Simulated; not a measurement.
# BiOBr (P4/nmm): the gap up the ladder of methods, part 2 of 2

What gap does each level of theory give for BiOBr (P4/nmm), and in what time?

Density functionals, hybrids and G0W0, plane waves, PAW. Known limits of the many-body steps: finite bands, screening cutoff and k mesh; no spin-orbit coupling in G0W0.

So far. Step 5 (r2SCAN on the 6×6×4 mesh): Over mesh and listed points the gap is 2.546 eV, from k = (0.000, 0.400, 0.500) to k = (0.000, 0.000, 0.500). The least direct gap found is 2.760 eV, at k = (0.000, 0.000, 0.500). On the 6×6×4 mesh alone the same run gives 2.601 eV, so that mesh misses an edge of r2SCAN: 2.601 − 2.546 = +0.055 eV. r2SCAN against PBE: 2.546 − 2.167 = +0.379 eV. The runs also differ in plane-wave cutoff (420 eV and 500 eV), so how much of this comes from the functional alone is not known.

The database entry behind the starting cell differs from later determinations by our own check (0.1 to 0.3 % short, probably kX units), so it need not match the best structure at ambient conditions.

In doubt: masses and optical values from hybrid runs of this build are listed as unsure (step 10), which bears on the screening that GW takes from such a start.

## (7) PBE0 on the 4×4×2 mesh

PBE0 mixes in a quarter of exact exchange at all distances.

This step: DFT, PBE0, plane waves, PAW.

input.yaml reads:

```yaml
crystal:
  lattice:
    - [3.916, 0.0, 0.0]
    - [0.0, 3.916, 0.0]
    - [0.0, 0.0, 8.077]
  atoms:
    - { symbol: Bi, position: [0.0, 0.5, 0.154] }
    - { symbol: Bi, position: [0.5, 0.0, 0.846] }
    - { symbol: Br, position: [0.0, 0.5, 0.653] }
    - { symbol: Br, position: [0.5, 0.0, 0.347] }
    - { symbol: O, position: [0.0, 0.0, 0.0] }
    - { symbol: O, position: [0.5, 0.5, 0.0] }
kpoints:
  mp_grid: { grid: [4, 4, 2] }
  band_path:
    path:
      - [0.0, 0.0, 0.0]
      - [0.0, 0.5, 0.0]
      - [0.5, 0.5, 0.0]
      - [0.0, 0.0, 0.5]
      - [0.0, 0.5, 0.5]
      - [0.5, 0.5, 0.5]
      - [0.0, 0.4, 0.5]
    npoints: 1
hamiltonian:
  xc: pbe0
scf:
  occupations: { method: fixed }
  n_extra_bands: 6
output:
  forces: true
  stress: true
  eigenvalues: true
```

Command:

```console
dft run input.yaml --threads 3 --pin off --max-ram 64512MiB --backend cuda --events-out ev --progress --plain --runs-dir out --devices 1 --max-vram 24GiB  # rebuilt from the run's record
```

Numbers of over 12 decimals in the logs are rounded to 6 here.

Output:

```text
[...]
GPUs: using 1 of 1 available (devices: 1).
[...]
GPU FFT provider: cuFFT
GPU libraries: cuBLAS 13.8.1, cuFFT 12.4.0, cuSOLVER 12.3.2
Crystal: 6 atoms, lattice volume = 123.861 Å³
Basis set: ecut = 420 eV, 2419 PW (Γ), exchange–correlation on 54×54×108 points (8 copies of the dense FFT grid, shifted against one another)
[...]
--- Band table (eV; the first three rows and the last of 12) ---
  k-point 0: bands = [... 24 lower, 5.3412, 5.6558, 5.6558, 5.8569, 10.5848, 11.5213, 13.3257, 13.3257, ... 2 higher]
  k-point 1: bands = [... 24 lower, 5.3752, 5.9716, 5.9716, 6.3797, 10.3384, 10.7688, 13.1440, 13.1440, ... 2 higher]
  k-point 2: bands = [... 24 lower, 5.8196, 6.0047, 6.0788, 6.4070, 12.2439, 12.5389, 12.5459, 13.0614, ... 2 higher]
  k-point 11: bands = [... 24 lower, 5.1194, 5.1194, 5.2449, 5.2449, 12.3031, 12.3031, 13.8041, 13.8041, ... 2 higher]
[key lines of the parts left out:]
Free energy (F): -31500.266148 eV
Fermi energy:    6.464139 eV
P = ⅓ Tr σ = 0.5447 GPa (5.447 kbar)
```

Run time: 18 s. Hardware: 1 × NVIDIA H100 80GB HBM3 (shared by 3 runs) with 3 threads of AMD EPYC 7R13 (Zen 3), shared host; peak memory 2 GiB.

This step gave:

```yaml
gap: 3.708 eV
valence_top_at: k = (0.000, 0.400, 0.500)
conduction_bottom_at: Z
least_direct_gap: 3.959 eV
exact_exchange_fraction: 0.25
```

Over mesh and listed points the gap is 3.708 eV, from k = (0.000, 0.400, 0.500) to k = (0.000, 0.000, 0.500). The least direct gap found is 3.959 eV, at k = (0.000, 0.000, 0.500). On the 4×4×2 mesh alone the same run gives 3.874 eV, so that mesh misses an edge of PBE0: 3.874 − 3.708 = +0.166 eV. PBE0 against HSE06: 3.708 − 3.035 = +0.673 eV, with the same mesh, files and cutoff, and both edges at the same k points. The program's warnings for this run: stress exchange threshold loose; stress scf threshold loose.

## (8) DDH-PBE0 on the 4×4×2 mesh

The input asks for a share of exact exchange of one over the crystal's ε∞, which the program works out first.

This step: DFT, dielectric-dependent PBE0 (fraction 1/eps_inf of PBE), plane waves, PAW.

Changes to input.yaml since step 7:

```diff
@@ -12,2 +12,3 @@
     - { symbol: O, position: [0.5, 0.5, 0.0] }
+  host: atoms
 kpoints:
@@ -25,3 +26,6 @@
 hamiltonian:
-  xc: pbe0
+  xc:
+    exchange: pbe
+    correlation: pbe
+    exx: { coeff: inverse_dielectric }
 scf:
```

Output:

```text
[...]
the fraction of exact exchange is that of a crystal of Bi2Br2O2
GPUs: using 1 of 1 available (devices: 1).
[...]
a weight of exact exchange comes from the crystal, and the text's number only plans the run
Solving k-mesh 4×4×2 for the fraction of exact exchange
[...]
--- Band table (eV; the first three rows and the last of 12) ---
  k-point 0: bands = [... 24 lower, 5.8384, 6.1342, 6.1342, 6.2961, 10.3394, 11.2733, 13.0268, 13.0268, ... 2 higher]
  k-point 1: bands = [... 24 lower, 5.9052, 6.4454, 6.4454, 6.8162, 10.1145, 10.5197, 12.8500, 12.8500, ... 2 higher]
  k-point 2: bands = [... 24 lower, 6.2918, 6.4482, 6.5651, 6.8399, 11.9658, 12.2504, 12.2662, 12.7741, ... 2 higher]
  k-point 11: bands = [... 24 lower, 5.7229, 5.7229, 5.7483, 5.7483, 12.0349, 12.0349, 13.4692, 13.4692, ... 2 higher]
[key lines of the parts left out:]
Free energy (F): -31498.485333 eV
Fermi energy:    6.894598 eV
P = ⅓ Tr σ = 1.8856 GPa (18.856 kbar)
```

Elapsed: 29 s, on 1 × NVIDIA H100 80GB HBM3 (shared by 3 runs) with 3 threads; peak memory 2.1 GiB.

Numbers from this step:

- gap: 3.068 eV
- valence top at: k = (0.000, 0.400, 0.500)
- conduction bottom at: Z
- least direct gap: 3.298 eV
- exact-exchange fraction: 0.1490

Over mesh and listed points the gap is 3.068 eV, from k = (0.000, 0.400, 0.500) to k = (0.000, 0.000, 0.500). The least direct gap found is 3.298 eV, at k = (0.000, 0.000, 0.500). On the 4×4×2 mesh alone the same run gives 3.220 eV, so that mesh misses an edge of DDH-PBE0: 3.220 − 3.068 = +0.152 eV. DDH-PBE0 against PBE0: 3.068 − 3.708 = −0.640 eV, with the same mesh, files and cutoff, and both edges at the same k points. The program's warnings for this run: stress exchange threshold loose; stress scf threshold loose.

## (9) G0W0@PBE, 4×4×2 mesh, 795 empty bands, screening to 200 eV

G0W0 replaces the xc potential by a self-energy built once from the orbitals of the start. Levels are corrected in the window of bands that the input names, at points of the mesh.

This step: G0W0 on PBE, plane waves, PAW.

input.yaml reads:

```yaml
crystal:
  lattice:
    - [3.916, 0.0, 0.0]
    - [0.0, 3.916, 0.0]
    - [0.0, 0.0, 8.077]
  atoms:
    - { symbol: Bi, position: [0.0, 0.5, 0.154] }
    - { symbol: Bi, position: [0.5, 0.0, 0.846] }
    - { symbol: Br, position: [0.0, 0.5, 0.653] }
    - { symbol: Br, position: [0.5, 0.0, 0.347] }
    - { symbol: O, position: [0.0, 0.0, 0.0] }
    - { symbol: O, position: [0.5, 0.5, 0.0] }
kpoints:
  mp_grid: { grid: [4, 4, 2] }
hamiltonian:
  xc: pbe
scf:
  occupations: { method: fixed }
gw:
  n_empty_bands: 795
  ecut_chi: 200.0
  qp_bands: [v2, c2]
  qp_kpoints: band_edges
  screening: { model: contour_deformation }
```

Output:

```text
GPUs: using 1 of 1 available (devices: 1).
[...]
GPU FFT provider: cuFFT
GPU libraries: cuBLAS 13.8.1, cuFFT 12.4.0, cuSOLVER 12.3.2
Crystal: 6 atoms, lattice volume = 123.861 Å³
Basis set: ecut = 420 eV, 2419 PW (Γ)
Bands: 34, of which v1, the nominal top of the filled ones, is band 28 counted from 1 (27 counted from 0)
Symmetry: 16 space group operations
[...]
k-points: 12 of 32
[...]
1    30     10.1767    -9.3847    -3.8897   -13.4163  0.8109    10.3188    10.3185  root
[...]
10    27      6.8200   -19.9287     2.7073   -16.1817  0.7471     5.7569     5.7803  root
    10    28      6.8200   -19.9287     2.7073   -16.1817  0.7471     5.7569     5.7803  root
    10    29     10.9841   -10.3286    -3.7430   -14.2541  0.8021    11.1669    11.1666  root
    10    30     10.9841   -10.3286    -3.7430   -14.2541  0.8021    11.1669    11.1666  root
[key lines of the parts left out:]
SCF converged after 6 iterations
Free energy (F): -31495.994699 eV
Fermi energy:    7.519382 eV
```

The job ended after 20 s (1 × NVIDIA H100 80GB HBM3 (shared by 3 runs) with 3 threads; peak memory 2.7 GiB).

Numbers from this step:

```yaml
bands_summed: 823
rpa_eps_infinity_on_this_mesh_eigenvalues: 5.227, 7.094, 7.094
plane_waves_in_the_screening_matrix: 815
g0w0_gap_over_the_corrected_points: 3.260 eV
k_of_the_valence_top: 0, -0.5, -0.5
k_of_the_conduction_bottom: 0, 0, -0.5
starting_gap_on_the_mesh: 2.290 eV
z_at_the_valence_top: 0.7569
z_at_the_conduction_bottom: 0.8078
least_direct_g0w0_gap_over_the_corrected_points: 3.522 eV
```

Over 10 of 12 irreducible mesh points the G0W0 gap is 3.260 eV, from k = (0.000, -0.500, -0.500) to k = (0.000, 0.000, -0.500). The PBE gap of this run on the mesh is 2.290 eV. The two states that bound the G0W0 gap lie that far apart at the start, so the correction of the gap is 3.260 − 2.290 = +0.970 eV.

## (10) G0W0@HSE06, 4×4×2 mesh, 795 empty bands, screening to 200 eV

This step: G0W0 on HSE06, plane waves, PAW.

Changes to input.yaml since step 9:

```diff
@@ -15,3 +15,3 @@
 hamiltonian:
-  xc: pbe
+  xc: hse06
 scf:
```

Output:

```text
GPUs: using 1 of 1 available (devices: 1).
[...]
GPU FFT provider: cuFFT
GPU libraries: cuBLAS 13.8.1, cuFFT 12.4.0, cuSOLVER 12.3.2
Crystal: 6 atoms, lattice volume = 123.861 Å³
Basis set: ecut = 420 eV, 2419 PW (Γ)
Bands: 34, of which v1, the nominal top of the filled ones, is band 28 counted from 1 (27 counted from 0)
Symmetry: 16 space group operations
[...]
k-points: 12 of 32
[...]
1    29     10.0128    -9.3088    -3.5907   -12.9744  0.8314    10.0877    10.0876  root
     1    30     10.4434    -9.0895    -3.8275   -12.9697  0.8338    10.4962    10.4962  root
[...]
10    27      5.9912   -19.9366     2.3582   -17.0327  0.7800     5.4414     5.4456  root
    10    28      5.9912   -19.9366     2.3582   -17.0327  0.7800     5.4414     5.4456  root
    10    29     11.2365    -9.9808    -3.6726   -13.7701  0.8263    11.3533    11.3532  root
    10    30     11.2365    -9.9808    -3.6726   -13.7701  0.8263    11.3533    11.3532  root
[key lines of the parts left out:]
Free energy (F): -31506.443570 eV
Fermi energy:    6.821188 eV
```

It took 81 s on 1 × NVIDIA H100 80GB HBM3 (shared by 3 runs) with 3 threads; peak memory 2.9 GiB; 1.7 min of CPU time.

Numbers from this step:

| Property | Result |
| --- | --- |
| bands summed | 823 |
| RPA ε∞ on this mesh (eigenvalues) | 4.289, 5.547, 5.547 |
| plane waves in the screening matrix | 815 |
| G0W0 gap over the corrected points | 3.717 eV |
| k of the valence top | 0, -0.5, -0.5 |
| k of the conduction bottom | 0, 0, -0.5 |
| starting gap on the mesh | 3.192 eV |
| Z at the valence top | 0.7890 |
| Z at the conduction bottom | 0.8314 |
| least direct G0W0 gap over the corrected points | 3.972 eV |

Over 10 of 12 irreducible mesh points the G0W0 gap is 3.717 eV, from k = (0.000, -0.500, -0.500) to k = (0.000, 0.000, -0.500). The HSE06 gap of this run on the mesh is 3.192 eV. The two states that bound the G0W0 gap lie that far apart at the start, so the correction of the gap is 3.717 − 3.192 = +0.525 eV. G0W0@HSE06 against G0W0@PBE with 823 bands: 3.717 − 3.260 = +0.457 eV, with the same mesh, files and cutoffs, and both edges at the same k points.

## (11) G0W0@r2SCAN, 4×4×2 mesh, 795 empty bands, screening to 200 eV

This step: G0W0 on r2SCAN, plane waves, PAW.

Changes to input.yaml since step 10:

```diff
@@ -15,3 +15,3 @@
 hamiltonian:
-  xc: hse06
+  xc: r2scan
 scf:
```

Output:

```text
GPUs: using 1 of 1 available (devices: 1).
[...]
GPU FFT provider: cuFFT
GPU libraries: cuBLAS 13.8.1, cuFFT 12.4.0, cuSOLVER 12.3.2
Crystal: 6 atoms, lattice volume = 123.861 Å³
Basis set: ecut = 500 eV, 3133 PW (Γ), exchange–correlation on 120×120×240 points (64 copies of the dense FFT grid, shifted against one another)
Bands: 34, of which v1, the nominal top of the filled ones, is band 28 counted from 1 (27 counted from 0)
[...]
1    30     10.3339    -9.2756    -3.8608   -13.2322  0.8210    10.4298    10.4297  root
[...]
10    27      6.4677   -19.9884     2.5566   -16.6355  0.7627     5.6602     5.6715  root
    10    28      6.4677   -19.9884     2.5566   -16.6355  0.7627     5.6602     5.6715  root
    10    29     11.1175   -10.1719    -3.7129   -14.0683  0.8137    11.3014    11.3010  root
    10    30     11.1175   -10.1719    -3.7129   -14.0683  0.8137    11.3014    11.3010  root
[key lines of the parts left out:]
SCF converged after 7 iterations
Free energy (F): -31547.204791 eV
Fermi energy:    7.218562 eV
```

Run time: 24 s. Hardware: 1 × NVIDIA H100 80GB HBM3 (shared by 3 runs) with 3 threads; peak memory 3 GiB.

This step gave:

| Quantity | Value |
| --- | --- |
| bands summed | 823 |
| RPA ε∞ on this mesh (eigenvalues) | 4.640, 6.171, 6.171 |
| plane waves in the screening matrix | 815 |
| G0W0 gap over the corrected points | 3.460 eV |
| k of the valence top | 0, -0.5, -0.5 |
| k of the conduction bottom | 0, 0, -0.5 |
| starting gap on the mesh | 2.678 eV |
| Z at the valence top | 0.7719 |
| Z at the conduction bottom | 0.8190 |
| least direct G0W0 gap over the corrected points | 3.714 eV |

Over 10 of 12 irreducible mesh points the G0W0 gap is 3.460 eV, from k = (0.000, -0.500, -0.500) to k = (0.000, 0.000, -0.500). The r2SCAN gap of this run on the mesh is 2.678 eV. The two states that bound the G0W0 gap lie that far apart at the start, so the correction of the gap is 3.460 − 2.678 = +0.782 eV. G0W0@r2SCAN against G0W0@HSE06 with 823 bands: 3.460 − 3.717 = −0.257 eV. The runs also differ in plane-wave cutoff (420 eV and 500 eV), so how much of this comes from the start alone is not known.

## (12) All levels together

Each gap is the least one over the points named; times are wall times on shared hosts, not benchmarks. A G0W0 time includes the run's own self-consistent start. Runs with listed points see these and the mesh alone, so an edge that moves elsewhere is missed. Rows marked * are further runs, not shown as steps, whose inputs differ from the G0W0 step on the same start in the columns given; solver thresholds can differ too. Symmetry makes (0.000, 0.000, 0.500) and (0.000, 0.000, -0.500) one point.

| level | mesh | files, cutoff | bands summed, screening | points | gap (eV) | valence top | conduction bottom | least direct gap (eV) | time |
| --- | --- | --- | --- | --- | --- | --- | --- | --- | --- |
| LDA | 6×6×4 | soft_2 PAW, 420 eV | - | mesh and listed points | 2.043 | (0.000, 0.400, 0.500) | (0.000, 0.000, 0.500) | 2.214 | 5.4 s |
| PBE | 6×6×4 | soft_2 PAW, 420 eV | - | mesh and path | 2.167 | (0.000, 0.400, 0.500) | (0.000, 0.000, 0.500) | 2.369 | 6.2 s |
| PBE+SOC | 6×6×4 | soft_2 PAW, 420 eV | - | mesh and listed points | 1.850 | (0.000, 0.400, 0.500) | (0.000, 0.000, 0.500) | 1.990 | 4.3 s |
| r2SCAN | 6×6×4 | soft_2 PAW, 500 eV | - | mesh and listed points | 2.546 | (0.000, 0.400, 0.500) | (0.000, 0.000, 0.500) | 2.760 | 8.3 s |
| HSE06 | 4×4×2 | soft_2 PAW, 420 eV | - | mesh and listed points | 3.035 | (0.000, 0.400, 0.500) | (0.000, 0.000, 0.500) | 3.278 | 19 s |
| PBE0 | 4×4×2 | soft_2 PAW, 420 eV | - | mesh and listed points | 3.708 | (0.000, 0.400, 0.500) | (0.000, 0.000, 0.500) | 3.959 | 18 s |
| DDH-PBE0 | 4×4×2 | soft_2 PAW, 420 eV | - | mesh and listed points | 3.068 | (0.000, 0.400, 0.500) | (0.000, 0.000, 0.500) | 3.298 | 29 s |
| G0W0@PBE* | 4×4×2 | soft_2 PAW, 420 eV | 309, 100 eV | 10 of 12 irreducible mesh points | 3.083 | (0.000, -0.500, 0.000) | (0.000, 0.000, -0.500) | 3.382 | 6.4 s |
| G0W0@PBE | 4×4×2 | soft_2 PAW, 420 eV | 823, 200 eV | 10 of 12 irreducible mesh points | 3.260 | (0.000, -0.500, -0.500) | (0.000, 0.000, -0.500) | 3.522 | 20 s |
| G0W0@HSE06 | 4×4×2 | soft_2 PAW, 420 eV | 823, 200 eV | 10 of 12 irreducible mesh points | 3.717 | (0.000, -0.500, -0.500) | (0.000, 0.000, -0.500) | 3.972 | 81 s |
| G0W0@r2SCAN | 4×4×2 | soft_2 PAW, 500 eV | 823, 200 eV | 10 of 12 irreducible mesh points | 3.460 | (0.000, -0.500, -0.500) | (0.000, 0.000, -0.500) | 3.714 | 24 s |

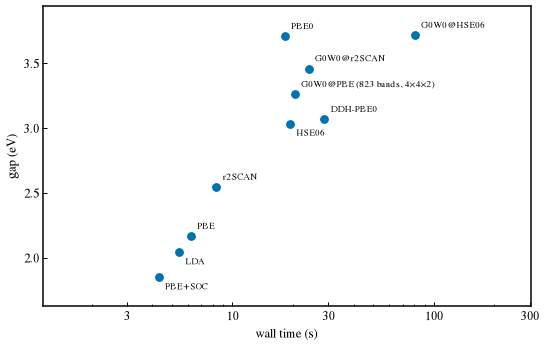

Gap against wall time for the runs shown as steps.

## (13) What came out

* LDA, over mesh and listed points: 2.043 eV
* PBE, over mesh and path: 2.167 eV
* PBE+SOC, over mesh and listed points: 1.850 eV
* r2SCAN, over mesh and listed points: 2.546 eV
* HSE06, over mesh and listed points: 3.035 eV
* PBE0, over mesh and listed points: 3.708 eV
* DDH-PBE0, over mesh and listed points: 3.068 eV
* G0W0@PBE (823 bands, 4×4×2), over 10 of 12 irreducible mesh points: 3.260 eV
* G0W0@HSE06, over 10 of 12 irreducible mesh points: 3.717 eV
* G0W0@r2SCAN, over 10 of 12 irreducible mesh points: 3.460 eV
* known limits: finite bands, screening cutoff and k mesh; no spin-orbit coupling in G0W0

What this shows: The rows run from 1.850 eV (PBE+SOC) to 3.717 eV (G0W0@HSE06). They differ in mesh, plane-wave cutoff, bands and screening cutoff of G0W0 and the points over which the gap was sought as well as in level, so only pairs that share these are like for like. PBE against LDA: 2.167 − 2.043 = +0.124 eV, with the same mesh, files and cutoff, and both edges at the same k points. PBE+SOC against PBE: 1.850 − 2.167 = −0.317 eV, with the same mesh, set of files (read in its fully relativistic form for the spin-orbit run) and cutoff, and both edges at the same k points. The spin-orbit run sees mesh and listed points alone, so its gap is an upper bound: the coupling can move an edge off these points, and the change over the zone, its sign included where it is small, is not known. PBE0 against HSE06: 3.708 − 3.035 = +0.673 eV, with the same mesh, files and cutoff, and both edges at the same k points. DDH-PBE0 against PBE0: 3.068 − 3.708 = −0.640 eV, with the same mesh, files and cutoff, and both edges at the same k points. G0W0@HSE06 against G0W0@PBE with 823 bands: 3.717 − 3.260 = +0.457 eV, with the same mesh, files and cutoffs, and both edges at the same k points. The dielectric-dependent hybrid took 0.149 of exact exchange, against 0.25 in PBE0. G0W0@PBE (823 bands, 4×4×2) moves the gap of its own start on the mesh by 3.260 − 2.290 = +0.970 eV, between the same two levels. Over mesh and path, PBE puts the valence top at k = (0.000, 0.400, 0.500), where no G0W0 correction was computed. The G0W0 gap over the whole zone is therefore not known from this run; at its settings it can only be equal to or under the 3.260 eV found, and no correction is carried over from another point. For the start itself the gap is 2.167 eV over mesh and path and 2.290 eV on the mesh of the G0W0 run, in runs that differ in mesh (6×6×4 and 4×4×2). G0W0@HSE06 moves the gap of its own start on the mesh by 3.717 − 3.192 = +0.525 eV, between the same two levels. Over mesh and listed points, HSE06 puts the valence top at k = (0.000, 0.400, 0.500), where no G0W0 correction was computed. The G0W0 gap over the whole zone is therefore not known from this run; at its settings it can only be equal to or under the 3.717 eV found, and no correction is carried over from another point. For the start itself the gap is 3.035 eV over mesh and listed points and 3.192 eV on the mesh of the G0W0 run. G0W0@r2SCAN moves the gap of its own start on the mesh by 3.460 − 2.678 = +0.782 eV, between the same two levels. Over mesh and listed points, r2SCAN puts the valence top at k = (0.000, 0.400, 0.500), where no G0W0 correction was computed. The G0W0 gap over the whole zone is therefore not known from this run; at its settings it can only be equal to or under the 3.460 eV found, and no correction is carried over from another point. For the start itself the gap is 2.546 eV over mesh and listed points and 2.678 eV on the mesh of the G0W0 run, in runs that differ in mesh (6×6×4 and 4×4×2). What spin-orbit coupling does to the G0W0 levels was not computed, so no sum with the G0W0 gap is formed. For G0W0@PBE: from 309 bands and 100 eV to 823 bands and 200 eV the gap moves by 3.260 − 3.083 = +0.177 eV; bands and screening cutoff rise together, so their parts are not told apart. The states that bound the gap change along the series, so no limit is drawn and it is not known. The other G0W0 rows are shown at one basis each (823 bands), so their distance from the limit is not known here. The G0W0 runs are scalar-relativistic. No pair of G0W0 runs that differ in the mesh alone is shown (4×4×2 is a supercell whose nearest images lie 16 Å apart), so the error from the mesh is not known here. G0W0 is shown with one set of atomic data (soft_2 PAW), so the error from the files is not known here.

[Paths, hosts, dates, memory and timing lines, banners, echoed tables and standing remarks are left out of the program output.]

[Logs are printed without paths, hosts, clocks, repeated set-up lines and the standing remarks that a program may print on its own settings, such as how far it seeks lower states.]

[Runs of the session that timed out or met a known fault of the program may be left out.]

[Cells called generated may have been cut or substituted from an entry of the Crystallography Open Database or the Materials Project.]

[Hosts, paths, dates, database ids (printed as entryN), source tags and the programs' standing remarks are cut or masked in the printed files.]

[Where an RPA ε∞ is given, it is that of the G0W0 mesh and is not shown converged in it. Names of k-points follow the symmetry that the program found, which can be lower than the space group named. Band edges on a path are those of the sampled points; other points can move an edge, and change direct to indirect where valleys lie close.]

[Hybrid gaps are those of their k-mesh and are not shown converged in it.]
